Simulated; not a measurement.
# KF (Pm-3m): converging a phonon calculation, part 3 of 3

Wanted: convergence of the phonons of KF (Pm-3m) against cost.

DFT LDA, scalar-relativistic, plane waves, PAW; PAW set soft_1.

So far. Step 11 (Another k mesh, q mesh 2×2×2): The highest optical mode at the zone centre (no LO-TO term) is 180.8 cm⁻¹, +0.0 cm⁻¹ against the base run. Step 12 (Another k mesh, k-mesh 12×12×12, q mesh 2×2×2): The highest optical mode at the zone centre (no LO-TO term) is 180.8 cm⁻¹, +0.0 cm⁻¹ against the base run. The relaxed cell has a = 3.083 Å (conventional setting).

### 13. The series together

Times are for 4 threads of Arm Neoverse V2, shared host. Results by setting:

| no. | k-mesh | lowest mode on the q mesh (acoustic modes at Γ apart) (cm⁻¹) | highest frequency on the path or at a solved wavevector (cm⁻¹) | time | memory (GiB) |
| --- | --- | --- | --- | --- | --- |
| 1 | 6×6×6 | 67.93 | 336.8 | 4.7 s | 0.44 |
| 2 | 8×8×8 | 67.93 | 336.8 | 7.9 s | 0.49 |
| 3 | 12×12×12 | 67.93 | 336.8 | 19 s | 0.68 |

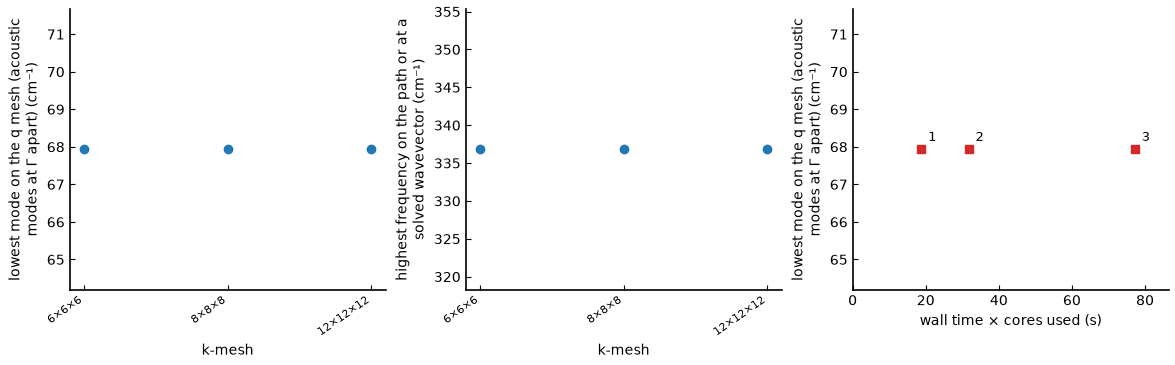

The series as plots; the last panel sets the first result against cost, with the runs numbered as in the table.

The phonon density of states has structure finer than the step of the table below, so its rows give means over 20 cm⁻¹, whole bins alone (the curve runs from 2.5 to 338 cm⁻¹). Peaks (cm⁻¹: height): 6×6×6 82.5: 0.0246, 177.5: 0.0642, 232.5: 0.0376; 8×8×8 82.5: 0.0246, 177.5: 0.0642, 232.5: 0.0375; 12×12×12 82.5: 0.0246, 177.5: 0.0642, 232.5: 0.0376.

The runs together. The phonon density of states by wavenumber; means over each step; values in 1/cm⁻¹/cell:

| wavenumber (cm⁻¹) | 6×6×6 | 8×8×8 | 12×12×12 |
| --- | --- | --- | --- |
| 20 | 4.5e-4 | 4.5e-4 | 4.5e-4 |
| 40 | 0.00220 | 0.00220 | 0.00219 |
| 60 | 0.00707 | 0.00707 | 0.00707 |
| 80 | 0.0221 | 0.0221 | 0.0221 |
| 100 | 0.0178 | 0.0178 | 0.0178 |
| 120 | 0.0160 | 0.0160 | 0.0160 |
| 140 | 0.0220 | 0.0220 | 0.0220 |
| 160 | 0.0447 | 0.0447 | 0.0447 |
| 180 | 0.0553 | 0.0553 | 0.0553 |
| 200 | 0.0332 | 0.0332 | 0.0332 |
| 220 | 0.0299 | 0.0299 | 0.0299 |
| 240 | 0.0196 | 0.0196 | 0.0196 |
| 260 | 0.00998 | 0.00998 | 0.00998 |
| 280 | 0.00871 | 0.00871 | 0.00871 |
| 300 | 0.00670 | 0.00670 | 0.00670 |
| 320 | 0.00365 | 0.00365 | 0.00365 |

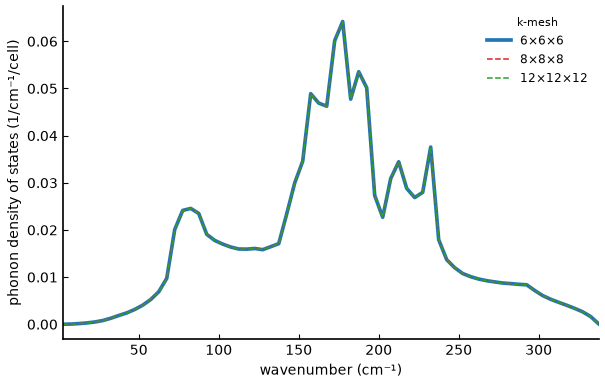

Phonon density of states against wavenumber.

The runs together, line C_V. C_V, 6×6×6 = 8×8×8 = 12×12×12 against temperature:

| temperature (K) | C_V, 6×6×6 = 8×8×8 = 12×12×12 (J/mol-atom/K) |
| --- | --- |
| 0 | 0 |
| 50 | 5.83 |
| 100 | 15.1 |
| 150 | 19.6 |
| 200 | 21.7 |
| 250 | 22.8 |
| 300 | 23.4 |
| 350 | 23.8 |
| 400 | 24.1 |
| 450 | 24.2 |
| 500 | 24.4 |
| 550 | 24.5 |
| 600 | 24.5 |
| 650 | 24.6 |
| 700 | 24.6 |
| 750 | 24.7 |
| 800 | 24.7 |
| 850 | 24.7 |
| 900 | 24.8 |
| 950 | 24.8 |
| 1000 | 24.8 |

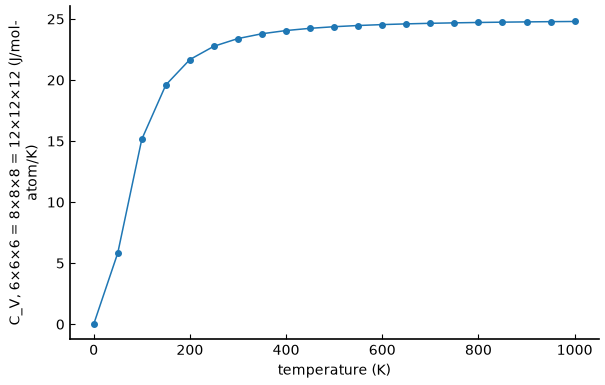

C_V, 6×6×6 = 8×8×8 = 12×12×12, plotted against temperature.

### 14. Another cutoff, cutoff 170 eV, q mesh 2×2×2

The cutoff is set to 170 eV on a small fixed q mesh.

input.yaml reads:

```yaml
crystal:
  lattice:
    - [3.0831865733, 0.0, 0.0]
    - [0.0, 3.0831865733, 0.0]
    - [0.0, 0.0, 3.0831865733]
  atoms:
    - { symbol: K, position: [0.0, 0.0, 0.0] }
    - { symbol: F, position: [0.5, 0.5, 0.5] }
kpoints:
  mp_grid: { grid: [8, 8, 8] }
hamiltonian:
  xc: lda
  pseudopotentials: { kind: paw, paw: { folder: soft_1 }, xc_functional: pbe }
scf:
  occupations: { method: fixed }
output:
  eigenvalues: true
phonons:
  method: dfpt
  qmesh: [2, 2, 2]
  temperatures: { t_max: 1000, t_step: 50 }
  qpath:
    path:
      - [[0.0, 0.0, 0.0], [0.0, 0.5, 0.0], [0.5, 0.5, 0.0], [0.0, 0.0, 0.0], [0.5, 0.5, 0.5], [0.0, 0.5, 0.0]]
      - [[0.5, 0.5, 0.5], [0.5, 0.5, 0.0]]
    npoints: 10
basis:
  ecutwfc: 170
```

Command:

```sh
$ dft run input.yaml --threads 4 --pin off --max-ram 10240MiB --backend cpu --events-out ev --progress --plain --runs-dir out
```

Numbers of over 12 decimals in the logs are rounded to 6 here.

Output:

```text
Warning: basis.ecutwfc = 170 eV is below the records' recommended 420 eV, and the density's cutoff is lower with it unless basis.ecutrho_ratio is high enough to keep the records' density cutoff: compare with a run at a higher cutoff
[...]
Crystal: 2 atoms, lattice volume = 29.309 Å³
Basis set: ecut = 170 eV, 147 PW (Γ), exchange–correlation on 30×30×30 points (8 copies of the dense FFT grid, shifted against one another)
Bands: 12, of which v1, the nominal top of the filled ones, is band 8 counted from 1 (7 counted from 0)
Symmetry: 48 space group operations
k-points: 35 of 512
[...]
SCF iter   1: F=—  HF=-2282.019076 eV  |F-HF|=—  |Δ(HF+E_count)|=         —  Δρ=4.30e-1  dr2=3.38e1  ethr=3.10e-3  ⟨swp⟩=4.2  Hψ=2267  notcnv=0  defer=47
[...]
SCF iter  12: F=-2272.056444 eV  HF=-2272.056444 eV  |F-HF|=4.55e-13  |Δ(HF+E_count)|=    0.00e0  Δρ=6.57e-8  dr2=5.61e-13  ethr=1.00e-12  ⟨swp⟩=5.8  Hψ=2038  notcnv=0
SCF 1 converged in 12 iterations: F = -2272.056444 eV  dr2 = 5.61e-13
[...]
k-points: 75 of 512 (irreducible under 8 space group operations, time reversal used)
[...]
SCF iter   3: F=-2272.056444 eV  HF=-2272.056444 eV  |F-HF|=1.14e-11  |Δ(HF+E_count)|=  1.82e-11  Δρ=2.80e-7  dr2=1.49e-11  ethr=1.00e-12  ⟨swp⟩=1.0  Hψ=2100  notcnv=0
SCF 2 converged in 3 iterations: F = -2272.056444 eV  dr2 = 1.49e-11
[...]
SCF converged after 12 iterations
Free energy (F): -2272.056444 eV
[...]
Internal energy: -2272.056444 eV  (E = F + TS)
E sigma→0 (E₀):  -2272.056444 eV
Fermi energy:    4.057992 eV
[...]
--- Band table (eV; the first three rows and the last of 35) ---
  k-point 0: bands = [... 4 lower, -5.6006, 3.4831, 3.4831, 3.4831, 10.8900, 12.6419, 12.6419, 20.1467]
  k-point 1: bands = [... 4 lower, -5.5827, 3.4678, 3.4750, 3.4750, 11.3492, 12.8024, 13.1979, 19.6864]
  k-point 2: bands = [... 4 lower, -5.6744, 2.7798, 2.9902, 2.9902, 12.4497, 12.9703, 14.1881, 18.6661]
  k-point 34: bands = [... 4 lower, -6.4680, 2.9042, 2.9042, 2.9042, 15.1667, 15.1667, 15.1667, 20.8723]
[...]
ASR residual: 4.466e-5 → 0.000e0 eV/Å²; symmetrization residual: 9.942e-7 eV/Å²
  ASR residual per site (eV/Å²): 2.20e-5 4.47e-5
  Γ frequencies (cm⁻¹): -163.99 -163.99 -163.99 0.00 0.00 0.00
  Unit cell's response to a homogeneous field, on a k mesh of 8×8×8: 1 representative field direction (Σ response iterations 6)
  ε∞ (high-frequency dielectric tensor):
        2.249454    -0.000000     0.000000
        0.000000     2.249454     0.000000
       -0.000000     0.000000     2.249454
  ε⁰ (static dielectric tensor): not given — the deck does not say what the cell's rigid motions are, and on a molecule in a box or a wire the rigid rotations would enter the sum over the modes at Γ. For a crystal or a slab, whose only rigid motions are the translations, set phonons.rigid_motions: translations.
  Born effective charges Z* (e; rows j = field, columns β = displacement):
    site 0:
         1.13486    0.00000   -0.00000
        -0.00000    1.13486    0.00000
         0.00000    0.00000    1.13486
    site 1:
        -1.13486   -0.00000    0.00000
         0.00000   -1.13486    0.00000
         0.00000    0.00000   -1.13486
  Z* charge neutrality: 2.099e-5 e pre-enforcement
[...]
optical modes at Γ without the LO–TO term, one row a degenerate level:
      ω (cm⁻¹)  modes    IR ((D/Å)²/amu)
       -163.99      3             6.9718
  optical modes at Γ + LO–TO along q̂ = [1.0000, 0.0000, 0.0000]:
      ω (cm⁻¹)  modes    IR ((D/Å)²/amu)
       -163.99      2             4.6478
        219.74      1             2.3239
  optical modes at Γ + LO–TO along q̂ = [0.0000, 1.0000, 0.0000]:
      ω (cm⁻¹)  modes    IR ((D/Å)²/amu)
       -163.99      2             4.6478
        219.74      1             2.3239
  optical modes at Γ + LO–TO along q̂ = [0.0000, 0.0000, 1.0000]:
      ω (cm⁻¹)  modes    IR ((D/Å)²/amu)
       -163.99      2             4.6478
        219.74      1             2.3239
--- Phonons (arbitrary-q DFPT): 4 irreducible q on the 2×2×2 mesh ---
[...]
interpolated dispersion: 63 rows × 6 modes
[...]
zero-point energy: 0.042220 eV/cell   skipped modes (ω ≤ 0): 633, of them read as no rigid motion or as one in doubt: 630 (2.213e0 modes/cell left out, lowest -163.99 cm⁻¹)   left out of the sums: 3.69e-1 of the cell's modes: C_V's classical limit lies that fraction below 3 k_B per atom; for a crystal, a wire or a layer, F and S can be off by more, and a phonons.interpolated_qmesh denser along its periods is the remedy for the sampling
```

The job ended after 3.5 s (4 threads of Arm Neoverse V2, shared host; peak memory 0.41 GiB).

The run finished; it serves as a test, and its numbers are not taken as the result.

### 15. Another cutoff, cutoff 230 eV, q mesh 2×2×2

The cutoff is set to 230 eV on a small fixed q mesh.

Edit input.yaml of step 14 so:

```diff
@@ -27,2 +27,2 @@
 basis:
-  ecutwfc: 170
+  ecutwfc: 230
```

Output:

```text
[...]
Crystal: 2 atoms, lattice volume = 29.309 Å³
Basis set: ecut = 230 eV, 251 PW (Γ), exchange–correlation on 32×32×32 points (8 copies of the dense FFT grid, shifted against one another)
Bands: 12, of which v1, the nominal top of the filled ones, is band 8 counted from 1 (7 counted from 0)
Symmetry: 48 space group operations
k-points: 35 of 512
[...]
SCF iter   1: F=—  HF=-2293.304268 eV  |F-HF|=—  |Δ(HF+E_count)|=         —  Δρ=2.91e-1  dr2=1.82e1  ethr=3.10e-3  ⟨swp⟩=4.4  Hψ=2336  notcnv=0  defer=40
[...]
SCF iter  10: F=-2288.642448 eV  HF=-2288.642448 eV  |F-HF|=5.46e-12  |Δ(HF+E_count)|=  7.87e-10  Δρ=1.42e-7  dr2=6.38e-12  ethr=1.00e-12  ⟨swp⟩=6.1  Hψ=2768  notcnv=0
SCF 1 converged in 10 iterations: F = -2288.642448 eV  dr2 = 6.38e-12
[...]
k-points: 75 of 512 (irreducible under 8 space group operations, time reversal used)
[...]
SCF iter   3: F=-2288.642448 eV  HF=-2288.642448 eV  |F-HF|=6.73e-11  |Δ(HF+E_count)|=  1.68e-10  Δρ=7.24e-7  dr2=8.53e-11  ethr=1.00e-12  ⟨swp⟩=3.1  Hψ=4084  notcnv=0
SCF 2 converged in 3 iterations: F = -2288.642448 eV  dr2 = 8.53e-11
[...]
SCF converged after 10 iterations
Free energy (F): -2288.642448 eV
[...]
Internal energy: -2288.642448 eV  (E = F + TS)
E sigma→0 (E₀):  -2288.642448 eV
Fermi energy:    3.599788 eV
[...]
--- Band table (eV; the first three rows and the last of 35) ---
  k-point 0: bands = [... 4 lower, -5.6227, 3.3273, 3.3273, 3.3273, 10.7877, 11.9957, 11.9957, 18.4471]
  k-point 1: bands = [... 4 lower, -5.5908, 3.2882, 3.3475, 3.3475, 11.2538, 12.1443, 12.4802, 18.2677]
  k-point 2: bands = [... 4 lower, -5.5019, 2.9034, 3.4986, 3.4986, 12.3829, 12.5710, 13.7795, 17.9050]
  k-point 34: bands = [... 4 lower, -6.4315, 2.4321, 2.4321, 2.4321, 15.2176, 15.2176, 15.2176, 20.5296]
[...]
ASR residual: 1.103e-4 → 0.000e0 eV/Å²; symmetrization residual: 1.125e-6 eV/Å²
  ASR residual per site (eV/Å²): 6.73e-5 1.10e-4
  Γ frequencies (cm⁻¹): 0.00 0.00 0.00 196.52 196.52 196.52
[...]
ε∞ (high-frequency dielectric tensor):
        2.296153     0.000000    -0.000000
        0.000000     2.296153     0.000000
        0.000000     0.000000     2.296153
[...]
Born effective charges Z* (e; rows j = field, columns β = displacement):
    site 0:
         1.19135    0.00000    0.00000
        -0.00000    1.19135    0.00000
         0.00000    0.00000    1.19135
    site 1:
        -1.19135    0.00000   -0.00000
         0.00000   -1.19135    0.00000
         0.00000    0.00000   -1.19135
  Z* charge neutrality: 5.094e-6 e pre-enforcement
[...]
optical modes at Γ without the LO–TO term, one row a degenerate level:
      ω (cm⁻¹)  modes    IR ((D/Å)²/amu)
        196.52      3             7.6832
  optical modes at Γ + LO–TO along q̂ = [1.0000, 0.0000, 0.0000]:
      ω (cm⁻¹)  modes    IR ((D/Å)²/amu)
        196.52      2             5.1221
        346.10      1             2.5611
  optical modes at Γ + LO–TO along q̂ = [0.0000, 1.0000, 0.0000]:
      ω (cm⁻¹)  modes    IR ((D/Å)²/amu)
        196.52      2             5.1221
        346.10      1             2.5611
  optical modes at Γ + LO–TO along q̂ = [0.0000, 0.0000, 1.0000]:
      ω (cm⁻¹)  modes    IR ((D/Å)²/amu)
        196.52      2             5.1221
        346.10      1             2.5611
--- Phonons (arbitrary-q DFPT): 4 irreducible q on the 2×2×2 mesh ---
[...]
interpolated dispersion: 63 rows × 6 modes
[...]
```

The job ended after 4.1 s (4 threads; peak memory 0.43 GiB).

The run finished; it serves as a test, and its numbers are not taken as the result.

### 16. Another cutoff, cutoff 290 eV, q mesh 2×2×2

The cutoff is set to 290 eV on a small fixed q mesh.

Edit input.yaml of step 15 so:

```diff
@@ -27,2 +27,2 @@
 basis:
-  ecutwfc: 230
+  ecutwfc: 290
```

Output:

```text
[...]
Crystal: 2 atoms, lattice volume = 29.309 Å³
Basis set: ecut = 290 eV, 341 PW (Γ), exchange–correlation on 36×36×36 points (8 copies of the dense FFT grid, shifted against one another)
Bands: 12, of which v1, the nominal top of the filled ones, is band 8 counted from 1 (7 counted from 0)
Symmetry: 48 space group operations
k-points: 35 of 512
[...]
SCF iter   1: F=—  HF=-2295.611331 eV  |F-HF|=—  |Δ(HF+E_count)|=         —  Δρ=2.48e-1  dr2=1.46e1  ethr=3.10e-3  ⟨swp⟩=4.8  Hψ=2358  notcnv=0  defer=36
[...]
SCF iter  10: F=-2291.984389 eV  HF=-2291.984389 eV  |F-HF|=9.09e-13  |Δ(HF+E_count)|=  6.08e-10  Δρ=7.67e-8  dr2=1.58e-12  ethr=1.00e-12  ⟨swp⟩=5.1  Hψ=2614  notcnv=0
SCF 1 converged in 10 iterations: F = -2291.984389 eV  dr2 = 1.58e-12
[...]
k-points: 75 of 512 (irreducible under 8 space group operations, time reversal used)
[...]
SCF iter   4: F=-2291.984389 eV  HF=-2291.984389 eV  |F-HF|=5.00e-11  |Δ(HF+E_count)|=  2.68e-11  Δρ=5.88e-7  dr2=6.07e-11  ethr=1.00e-12  ⟨swp⟩=4.2  Hψ=3383  notcnv=0
SCF 2 converged in 4 iterations: F = -2291.984389 eV  dr2 = 6.07e-11
[...]
SCF converged after 10 iterations
Free energy (F): -2291.984389 eV
[...]
Internal energy: -2291.984389 eV  (E = F + TS)
E sigma→0 (E₀):  -2291.984389 eV
Fermi energy:    3.641237 eV
[...]
--- Band table (eV; the first three rows and the last of 35) ---
  k-point 0: bands = [... 4 lower, -5.5748, 3.5900, 3.5900, 3.5900, 10.8356, 11.8982, 11.8982, 18.3609]
  k-point 1: bands = [... 4 lower, -5.5472, 3.3438, 3.5574, 3.5574, 11.3062, 12.0397, 12.3751, 18.0717]
  k-point 2: bands = [... 4 lower, -5.4758, 2.7854, 3.5039, 3.5039, 12.3846, 12.4293, 13.6681, 17.4934]
  k-point 34: bands = [... 4 lower, -6.4427, 2.2466, 2.2466, 2.2466, 14.7379, 14.7379, 14.7379, 20.2948]
[...]
ASR residual: 6.317e-5 → 0.000e0 eV/Å²; symmetrization residual: 2.463e-6 eV/Å²
  ASR residual per site (eV/Å²): 2.84e-5 6.32e-5
  Γ frequencies (cm⁻¹): 0.00 0.00 0.00 168.18 168.18 168.18
[...]
ε∞ (high-frequency dielectric tensor):
        2.302852     0.000000     0.000000
        0.000000     2.302852     0.000000
       -0.000000     0.000000     2.302852
[...]
Born effective charges Z* (e; rows j = field, columns β = displacement):
    site 0:
         1.19527    0.00000   -0.00000
        -0.00000    1.19527    0.00000
        -0.00000    0.00000    1.19527
    site 1:
        -1.19527   -0.00000    0.00000
         0.00000   -1.19527    0.00000
         0.00000    0.00000   -1.19527
  Z* charge neutrality: 6.399e-7 e pre-enforcement
[...]
optical modes at Γ without the LO–TO term, one row a degenerate level:
      ω (cm⁻¹)  modes    IR ((D/Å)²/amu)
        168.18      3             7.7338
  optical modes at Γ + LO–TO along q̂ = [1.0000, 0.0000, 0.0000]:
      ω (cm⁻¹)  modes    IR ((D/Å)²/amu)
        168.18      2             5.1559
        331.28      1             2.5779
  optical modes at Γ + LO–TO along q̂ = [0.0000, 1.0000, 0.0000]:
      ω (cm⁻¹)  modes    IR ((D/Å)²/amu)
        168.18      2             5.1559
        331.28      1             2.5779
  optical modes at Γ + LO–TO along q̂ = [0.0000, 0.0000, 1.0000]:
      ω (cm⁻¹)  modes    IR ((D/Å)²/amu)
        168.18      2             5.1559
        331.28      1             2.5779
--- Phonons (arbitrary-q DFPT): 4 irreducible q on the 2×2×2 mesh ---
[...]
interpolated dispersion: 63 rows × 6 modes
[...]
```

The job ended after 5.3 s (4 threads; peak memory 0.45 GiB; 18 s of CPU time).

The run finished; it serves as a test, and its numbers are not taken as the result.

### 17. Another cutoff, cutoff 360 eV, q mesh 2×2×2

The cutoff is set to 360 eV on a small fixed q mesh.

Edit input.yaml of step 16 so:

```diff
@@ -27,2 +27,2 @@
 basis:
-  ecutwfc: 290
+  ecutwfc: 360
```

Output:

```text
[...]
Crystal: 2 atoms, lattice volume = 29.309 Å³
Basis set: ecut = 360 eV, 461 PW (Γ), exchange–correlation on 40×40×40 points (8 copies of the dense FFT grid, shifted against one another)
Bands: 12, of which v1, the nominal top of the filled ones, is band 8 counted from 1 (7 counted from 0)
Symmetry: 48 space group operations
k-points: 35 of 512
[...]
optical modes at Γ + LO–TO along q̂ = [0.0000, 1.0000, 0.0000]:
      ω (cm⁻¹)  modes    IR ((D/Å)²/amu)
        180.79      2             5.1265
        336.77      1             2.5633
  optical modes at Γ + LO–TO along q̂ = [0.0000, 0.0000, 1.0000]:
      ω (cm⁻¹)  modes    IR ((D/Å)²/amu)
        180.79      2             5.1265
        336.77      1             2.5633
--- Phonons (arbitrary-q DFPT): 4 irreducible q on the 2×2×2 mesh ---
[...]
interpolated dispersion: 63 rows × 6 modes
[...]
[key lines of the parts left out:]
SCF converged after 10 iterations
Free energy (F): -2292.620448 eV
Fermi energy:    3.625413 eV
```

Wall time 6 s (4 threads); peak memory 0.49 GiB; 21 s of CPU time.

Frequencies (cm⁻¹) solved at each irreducible wavevector; negative means imaginary. Frequencies by wavevector, by row:

| q in reciprocal lattice units | star | mode 1 | mode 2 | mode 3 | mode 4 | mode 5 | mode 6 |
| --- | --- | --- | --- | --- | --- | --- | --- |
| 0 0 0 | 1 | 0 | 0 | 0 | 180.8 | 180.8 | 180.8 |
| 0 0 -0.5 | 3 | 87 | 87 | 155.6 | 155.6 | 234.4 | 296.2 |
| 0 -0.5 -0.5 | 3 | 68 | 138.7 | 182.9 | 182.9 | 232.1 | 232.1 |
| -0.5 -0.5 -0.5 | 1 | 172.5 | 172.5 | 172.5 | 230.9 | 230.9 | 230.9 |

The highest optical mode at the zone centre (no LO-TO term) is 180.8 cm⁻¹, -0.0 cm⁻¹ against the base run.

### 18. Another cutoff, cutoff 550 eV, q mesh 2×2×2

The cutoff is set to 550 eV on a small fixed q mesh.

Edit input.yaml of step 17 so:

```diff
@@ -27,2 +27,2 @@
 basis:
-  ecutwfc: 360
+  ecutwfc: 550
```

Output:

```text
[...]
Crystal: 2 atoms, lattice volume = 29.309 Å³
Basis set: ecut = 550 eV, 847 PW (Γ), exchange–correlation on 48×48×48 points (8 copies of the dense FFT grid, shifted against one another)
Bands: 12, of which v1, the nominal top of the filled ones, is band 8 counted from 1 (7 counted from 0)
Symmetry: 48 space group operations
k-points: 35 of 512
[...]
optical modes at Γ + LO–TO along q̂ = [0.0000, 1.0000, 0.0000]:
      ω (cm⁻¹)  modes    IR ((D/Å)²/amu)
        180.65      2             5.1326
        336.74      1             2.5663
  optical modes at Γ + LO–TO along q̂ = [0.0000, 0.0000, 1.0000]:
      ω (cm⁻¹)  modes    IR ((D/Å)²/amu)
        180.65      2             5.1326
        336.74      1             2.5663
--- Phonons (arbitrary-q DFPT): 4 irreducible q on the 2×2×2 mesh ---
[...]
interpolated dispersion: 63 rows × 6 modes
[...]
[key lines of the parts left out:]
SCF converged after 10 iterations
Free energy (F): -2292.684206 eV
Fermi energy:    3.632779 eV
```

Run time: 10 s. Hardware: 4 threads; peak memory 0.53 GiB; 37 s of CPU time.

Frequencies (cm⁻¹) solved at each irreducible wavevector; negative means imaginary. Frequencies by wavevector, by row:

| q in reciprocal lattice units | star | mode 1 | mode 2 | mode 3 | mode 4 | mode 5 | mode 6 |
| --- | --- | --- | --- | --- | --- | --- | --- |
| 0 0 0 | 1 | 0 | 0 | 0 | 180.7 | 180.7 | 180.7 |
| 0 0 -0.5 | 3 | 86.9 | 86.9 | 155.2 | 155.2 | 234.4 | 295.4 |
| 0 -0.5 -0.5 | 3 | 67.8 | 138 | 182.8 | 182.8 | 231.2 | 231.2 |
| -0.5 -0.5 -0.5 | 1 | 172.4 | 172.4 | 172.4 | 230 | 230 | 230 |

The highest optical mode at the zone centre (no LO-TO term) is 180.7 cm⁻¹, -0.2 cm⁻¹ against the base run.

### 19. Summary of results

| Item | Value |
| --- | --- |
| mean frequency, q mesh 2×2×2 | 175 cm⁻¹ |
| mean frequency, q mesh 3×3×3 | 176 cm⁻¹ |
| mean frequency, q mesh 6×6×6 | 176 cm⁻¹ |
| highest optical mode at the zone centre (no LO-TO term), k-mesh 2×2×2 | 143 cm⁻¹ |
| highest optical mode at the zone centre (no LO-TO term), k-mesh 4×4×4 | 181 cm⁻¹ |
| highest optical mode at the zone centre (no LO-TO term), k-mesh 6×6×6 | 181 cm⁻¹ |
| highest optical mode at the zone centre (no LO-TO term), k-mesh 8×8×8 | 181 cm⁻¹ |
| highest optical mode at the zone centre (no LO-TO term), k-mesh 12×12×12 | 181 cm⁻¹ |
| highest optical mode at the zone centre (no LO-TO term), cutoff 170 eV | -164 cm⁻¹ |
| highest optical mode at the zone centre (no LO-TO term), cutoff 230 eV | 197 cm⁻¹ |
| highest optical mode at the zone centre (no LO-TO term), cutoff 290 eV | 168 cm⁻¹ |
| highest optical mode at the zone centre (no LO-TO term), cutoff 360 eV | 181 cm⁻¹ |
| highest optical mode at the zone centre (no LO-TO term), cutoff 550 eV | 181 cm⁻¹ |

What this shows: Over the whole q mesh series, coarse runs included, the mean frequency runs from 174.9 to 175.6 cm⁻¹; from 2×2×2 on it stays within 0.7 cm⁻¹ of the finest run (6×6×6), against a tolerance of 1.8. The k mesh changes along this series too, so part of the change is its. Over the whole k mesh series, coarse runs included, the lowest mode on the q mesh (acoustic modes at Γ apart) runs from 28.8 to 67.9 cm⁻¹; from 4×4×4 on all solved modes stay within 0.4 cm⁻¹ of the finest run (12×12×12), against a tolerance of 3.0. Over the whole cutoff series, coarse runs included, the lowest mode on the q mesh (acoustic modes at Γ apart) runs from -164.0 to 81.4 cm⁻¹; from 360 eV on all solved modes stay within 0.9 cm⁻¹ of the finest run (550 eV), against a tolerance of 3.0. All runs share the cell relaxed at the base settings, which is not exactly at rest under another k mesh or cutoff. The PAW files were made for PBE and serve the other functionals too. These are harmonic frequencies at zero temperature: anharmonic shifts, linewidths and thermal expansion are left out.

[Logs are printed without paths, hosts, clocks, repeated set-up lines and the standing remarks that a program may print on its own settings, such as how far it seeks lower states.]

[Hosts, paths, dates, database ids (printed as entryN), source tags and the programs' standing remarks are cut or masked in the printed files.]
